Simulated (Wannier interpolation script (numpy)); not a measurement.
# Spin Hall conductivity of Re

Re (space group Fm3̄m, No. 225), with a = 3.950 Å. PBEsol with spin–orbit coupling in the unnamed code, Wannier interpolation from 6 × 6 × 6 to 138 × 138 × 138 k-points, with Fermi occupations at 100 K. In σ^z_xy the upper letter is the direction of the spin, the lower ones those of current and field. The unit, (ħ/e) S/cm, gives half the numbers of ħ/2e. In this cubic crystal one number holds for every such set of perpendicular axes, up to the sign.

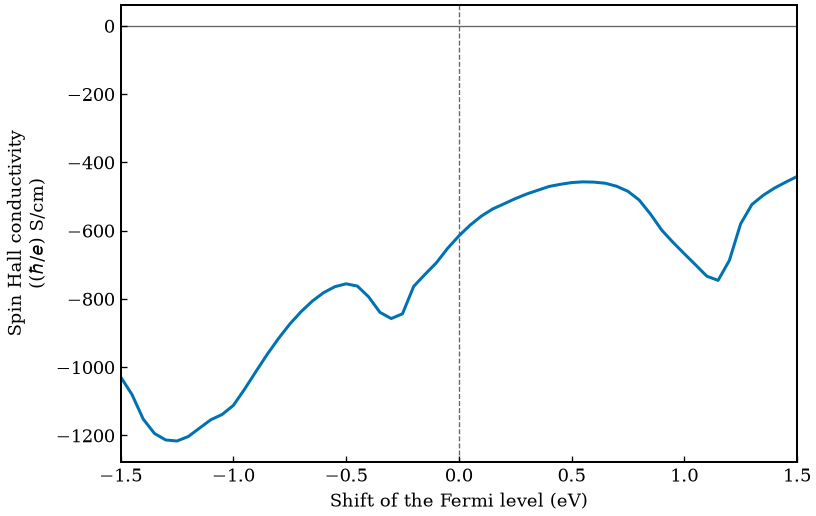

At the Fermi level the spin Hall conductivity is −616 (ħ/e) S/cm. Within 0.1 eV to either side it lies between −695 and −558 (ħ/e) S/cm. Over the range shown the sign stays the same. The curve lies farthest from zero at −1.25 eV, with −1220 (ħ/e) S/cm. Quantum ESPRESSO, with its own potentials, gives −640 (ħ/e) S/cm for the same cell. Small kinks in the curve can come from the finite mesh. Across the transition series the intrinsic value tends to be negative up to about half filling of the d shell and positive beyond. Re, with 7 valence electrons, lies close to the change of sign. Shifting the Fermi level leaves the bands as they are, which real doping does only roughly. This is the intrinsic part alone; skew scattering and side jump are left out. This is not the usual form of Re, which has the space group P6₃/mmc.

Values given without a source come from calculations.

Cost of the run (Wannier interpolation script, sums over meshes up to 138×138×138, PBEsol, spin-orbit, Re, 1 atom, k-mesh 6×6×6, cutoff 420 eV): 48 s of wall time on 2 threads of Arm Neoverse V2, shared host. The earlier runs whose files it reads are not counted.
